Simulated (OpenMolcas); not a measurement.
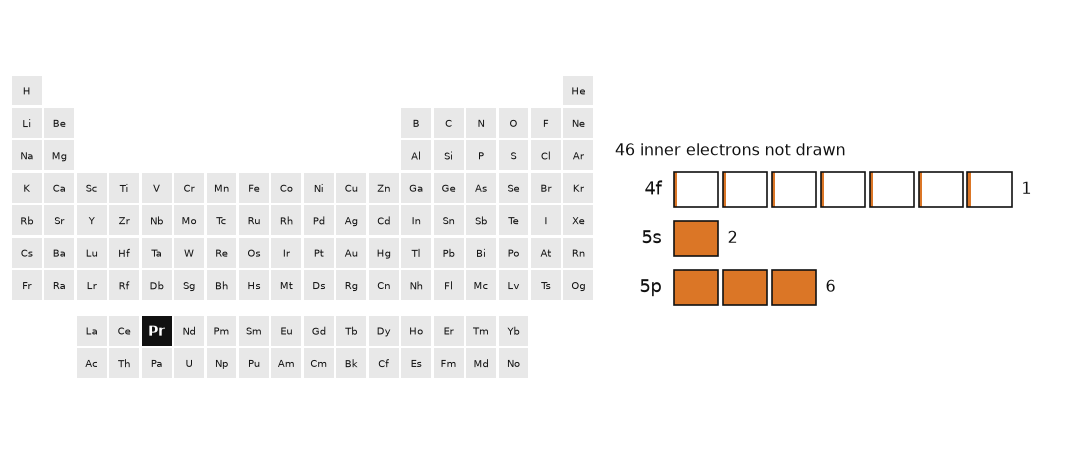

Figure 1. Left, the place of praseodymium in the periodic table; right, the outer shells of the leading configuration of the lowest level: a box for each of the 2l + 1 orbitals, shaded by the share of the shell that is filled, with the electron count at the right.

Run report: Pr⁴⁺, multiconfigurational calculation

- system: Pr⁴⁺, among 6 point charges of −1 e at 2.22 Å, trigonal antiprism (D3d), axial distortion 0.91, whose field is part of the energies.
- method: state-averaged CASSCF, active space 1 electron in the shell 4f, basis ANO-RCC-VDZP, DKH2 scalar Hamiltonian, spin-orbit coupling by RASSI with atomic mean-field integrals (OpenMolcas)

Input file:
```
&GATEWAY
Coord
1

Pr 0.0 0.0 0.0
Basis=ANO-RCC-VDZP
Group=XYZ
NoMove
AngMom=0.0 0.0 0.0
AMFI
XField
3 Angstrom 0
0.000000 1.695862 1.432638 -1.000000
1.468660 -0.847931 1.432638 -1.000000
1.468660 0.847931 -1.432638 -1.000000
&SEWARD
&RASSCF
FileOrb=start.orb
Symmetry=2
Spin=2
nActEl=1 0 0
Inactive=15 12
Ras2=0 7
CIRoot=7 7 1
SDav=7
CIMx=300
Iter=120 100
PrWF=0.3
OrbListing=Nothing
MaxOrb=0
>>> COPY $Project.JobIph JOB001
&RASSI
NrOfJobIphs=1 7
1 2 3 4 5 6 7
IphNames
JOB001
EJob
SpinOrbit
DIPRint=1.0
SOCoupling=1000.0
Subsets=2
Property=9
'ANGMOM' 1 'ANGMOM' 2 'ANGMOM' 3 'MLTPL  1' 1 'MLTPL  1' 2 'MLTPL  1' 3
'AMFI' 1 'AMFI' 2 'AMFI' 3
SOProperty=3
'ANGMOM' 1 'ANGMOM' 2 'ANGMOM' 3
```

The file start.orb holds starting orbitals from an earlier step. A driver script formed the levels outside the program, from RASSI's spin-orbit matrix and the active-space energies, averaged over the components of each term or state.

Launched with:
```bash
OMP_NUM_THREADS=1 MOLCAS_MEM=2252 MOLCAS_PROJECT=a pymolcas a.inp > a.log  # once for each step of the input, in one work folder
```

The program's output (extracts):
```
--- SEWARD ---
Basis set label: PR.ANO-RCC...7S6P4D2F1G.

      Electronic valence basis set:
      ------------------
      Associated Effective Charge  59.000000 au
      Associated Actual Charge     59.000000 au
      Nuclear Model: Point charge

      Shell  nPrim  nBasis  Cartesian Spherical Contaminant
         s      25       7        X
         p      22       6        X
         d      15       4                 X
         f      11       2                 X
         g       4       1                 X
                  Relativistic Douglas-Kroll-Hess integrals:
                    - DKH order of Hamiltonian: 2
                    - DKH order of Properties : 0
                  Atomic mean-field integrals
--- RASSCF ---
Wave function specifications:
      -----------------------------

      Number of closed shell electrons          54
      Number of electrons in active shells       1
      Max number of holes in RAS1 space          0
      Max nr of electrons in RAS3 space          0
      Number of inactive orbitals               27
      Number of active orbitals                  7
      Number of secondary orbitals              34
      Spin quantum number                      0.5
      State symmetry                             2
Orbital specifications:
      -----------------------

      Symmetry species                           1   2
                                                ag  au
      Frozen orbitals                            0   0
      Inactive orbitals                         15  12
      Active orbitals                            0   7
      RAS1 orbitals                              0   0
      RAS2 orbitals                              0   7
      RAS3 orbitals                              0   0
      Secondary orbitals                        21  13
      Deleted orbitals                           0   0
      Number of basis functions                 36  32
      Number of CSFs                             7
      Number of root(s) required                 7
      Iter CI   SX   CI       RASSCF       Energy    max ROT     max BLB   max BLB  Level Ln srch  Step   QN
          iter iter root      energy       change     param      element    value   shift minimum  type update
 Nr of preliminary CI iterations:   1
      Total energies have been shifted. Add                -9000.00 au
        1   1    7    0  -232.52021129    0.00E+00  -1.78E-01*  12  25 2 -4.69E-01*  0.00   0.00    SX    NO
        2   1    7    0  -232.81533282   -2.95E-01*  6.51E-02   12  25 1  8.99E-02*  0.21   0.00    SX    NO
        3   1    6    0  -232.82545604   -1.01E-02* -2.03E-02   12  25 2 -1.57E-02*  0.15   0.00    SX    NO
        4   1    6    0  -232.82615266   -6.97E-04*  8.62E-03   12  25 1  5.77E-03*  0.17   0.00    SX    NO
        5   1    6    0  -232.82621393   -6.13E-05*  5.85E-03   11  24 1 -1.42E-03*  0.17   0.69    QN   YES
        6   1    5    0  -232.82623261   -1.87E-05*  1.51E-03   11  24 1 -5.98E-04*  0.17   0.87    QN   YES
        7   1    5    0  -232.82623468   -2.07E-06* -3.54E-04   12  25 1  3.95E-04*  0.17   0.77    QN   YES
        8   1    5    0  -232.82623516   -4.87E-07*  2.25E-04   11  18 2 -1.32E-04*  0.17   1.19    QN   YES
        9   1    4    0  -232.82623522   -6.09E-08* -2.02E-04   11  18 2 -4.38E-05   0.17   1.15    QN   YES
       10   1    4    0  -232.82623523   -8.84E-09   9.70E-05   13  22 2  1.43E-05   0.17   0.72    QN   YES
      Convergence after 10 iterations
       11   1    4    0  -232.82623524   -2.70E-09   9.70E-05   12  16 2 -3.27E-06   0.17   0.72    QN   YES
      Natural orbitals and occupation numbers for root  1
      sym 2:   1.000000   0.000000   0.000000   0.000000   0.000000  -0.000000  -0.000000
      Natural orbitals and occupation numbers for root  2
      sym 2:   1.000000  -0.000000   0.000000   0.000000   0.000000   0.000000   0.000000
      Natural orbitals and occupation numbers for root  3
      sym 2:   0.000000   0.000000   0.000000   0.000000   0.000000   1.000000   0.000000
::    RASSCF root number  1 Total energy:  -9232.82883882
::    RASSCF root number  2 Total energy:  -9232.82851084
::    RASSCF root number  3 Total energy:  -9232.82593136
::    RASSCF root number  4 Total energy:  -9232.82593136
::    RASSCF root number  5 Total energy:  -9232.82501997
::    RASSCF root number  6 Total energy:  -9232.82470715
::    RASSCF root number  7 Total energy:  -9232.82470715
--- RASSI ---
SPIN-FREE ENERGIES:
  (Shifted by EMIN (a.u.) =      -9232.8288388191)

 SF State       Relative EMIN(au)   Rel lowest level(eV)    D:o, cm**(-1)      L_eff

     1             0.0000000000        0.0000000000              0.0000         3.0
     2             0.0003279806        0.0089248078             71.9834         3.0
     3             0.0029074545        0.0791158685            638.1125         3.0
     4             0.0029074576        0.0791159520            638.1132         3.0
     5             0.0038188480        0.1039161472            838.1403         3.0
     6             0.0041316679        0.1124284103            906.7963         3.0
     7             0.0041316711        0.1124284968            906.7970         3.0
     Dipole printing threshold changed to   1.00000000E+00
Eigenvalues of complex Hamiltonian:
   -----------------------------------
  (Shifted by EMIN (a.u.) =      -9232.8288388191)

 SO State       Relative EMIN(au)   Rel lowest level(eV)    D:o, cm**(-1)     J-value

     1            -0.0075876725        0.0000000000              0.0000         1.3
     2            -0.0075876725        0.0000000000              0.0000         1.3
     3            -0.0047281676        0.0778110930            627.5888         2.1
     4            -0.0047281676        0.0778110930            627.5888         2.1
     5            -0.0045846254        0.0817170763            659.0927         2.4
     6            -0.0045846254        0.0817170763            659.0927         2.4
     7             0.0064115870        0.3809392584           3072.4823         1.6
     8             0.0064115870        0.3809392584           3072.4823         1.6
     9             0.0088573314        0.4474913546           3609.2612         2.9
    10             0.0088573314        0.4474913546           3609.2612         2.9
    11             0.0097230726        0.4710493719           3799.2694         3.2
    12             0.0097230726        0.4710493719           3799.2694         3.2
    13             0.0101335541        0.4822191417           3889.3597         3.2
    14             0.0101335541        0.4822191417           3889.3597         3.2
Weights of the five most important spin-orbit-free states for each spin-orbit state.

 SO State  Total energy (au)           Spin-free states, spin, and weights
 -------------------------------------------------------------------------------------------------------
    1        -0.007588       1 0.5  0.4568    2 0.5  0.4173    3 0.5  0.0568    4 0.5  0.0568    5 0.5  0.0041
    2        -0.007588       1 0.5  0.4568    2 0.5  0.4173    3 0.5  0.0568    4 0.5  0.0568    5 0.5  0.0041
    3        -0.004728       3 0.5  0.2820    4 0.5  0.2820    6 0.5  0.2180    7 0.5  0.2180    5 0.5  0.0000
    4        -0.004728       3 0.5  0.2820    4 0.5  0.2820    6 0.5  0.2180    7 0.5  0.2180    5 0.5  0.0000
    5        -0.004585       5 0.5  0.4087    7 0.5  0.1698    6 0.5  0.1698    4 0.5  0.1002    3 0.5  0.1002
    6        -0.004585       5 0.5  0.4087    7 0.5  0.1698    6 0.5  0.1698    4 0.5  0.1002    3 0.5  0.1002
    7         0.006412       1 0.5  0.4878    2 0.5  0.4622    5 0.5  0.0161    3 0.5  0.0113    4 0.5  0.0113
    8         0.006412       1 0.5  0.4878    2 0.5  0.4622    5 0.5  0.0161    3 0.5  0.0113    4 0.5  0.0113
    9         0.008857       3 0.5  0.3316    4 0.5  0.3316    5 0.5  0.1304    2 0.5  0.0797    1 0.5  0.0437
   10         0.008857       3 0.5  0.3316    4 0.5  0.3316    5 0.5  0.1304    2 0.5  0.0797    1 0.5  0.0437
   11         0.009723       6 0.5  0.2820    7 0.5  0.2820    4 0.5  0.2180    3 0.5  0.2180    5 0.5  0.0000
   12         0.009723       6 0.5  0.2820    7 0.5  0.2820    4 0.5  0.2180    3 0.5  0.2180    5 0.5  0.0000
```

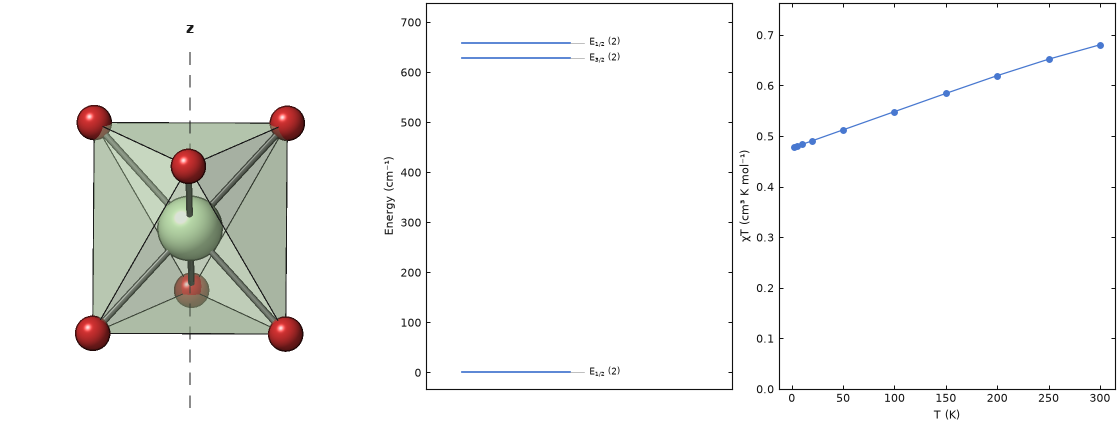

Figure 2. Pr⁴⁺ (4f) among 6 point charges of −1 e at 2.22 Å, arranged as: trigonal antiprism (D3d), axial distortion 0.91, with its levels and susceptibility. Labels give the representation in O, Td, D4 or D3 as the site allows (double group for half-integer spin) where it could be assigned and, in brackets, the degeneracy; spin-free states, where drawn, share the zero of the spin-orbit levels. Powder susceptibility by Van Vleck's formula. The ground level is E₁/₂, a Kramers doublet, 100 % from states of spin multiplicity 2, effective J = 2.51, with |mJ| = 5/2 the largest share (94 %). Its principal g values are 0.12, 0.12 and 3.90, easy-axis. The next level lies at 628 cm⁻¹ (E₃/₂). The lowest J multiplet spreads over 659 cm⁻¹. χT is 0.478 cm³ K mol⁻¹ at 2 K and 0.680 at 300 K, an effective moment of 2.33 μB.

Summary:

- outcome: converged
- energy of the lowest spin-free term: −9232.82884 hartree
- energy of the lowest spin-orbit level: −9232.83643 hartree
- largest spread among components of a term: 0.0 cm⁻¹
- hardware: 1 thread of Arm Neoverse V1, 24 GiB of memory available, shared host
- wall time: 2.4 s

Notes:

To bear in mind: point charges have no covalency.
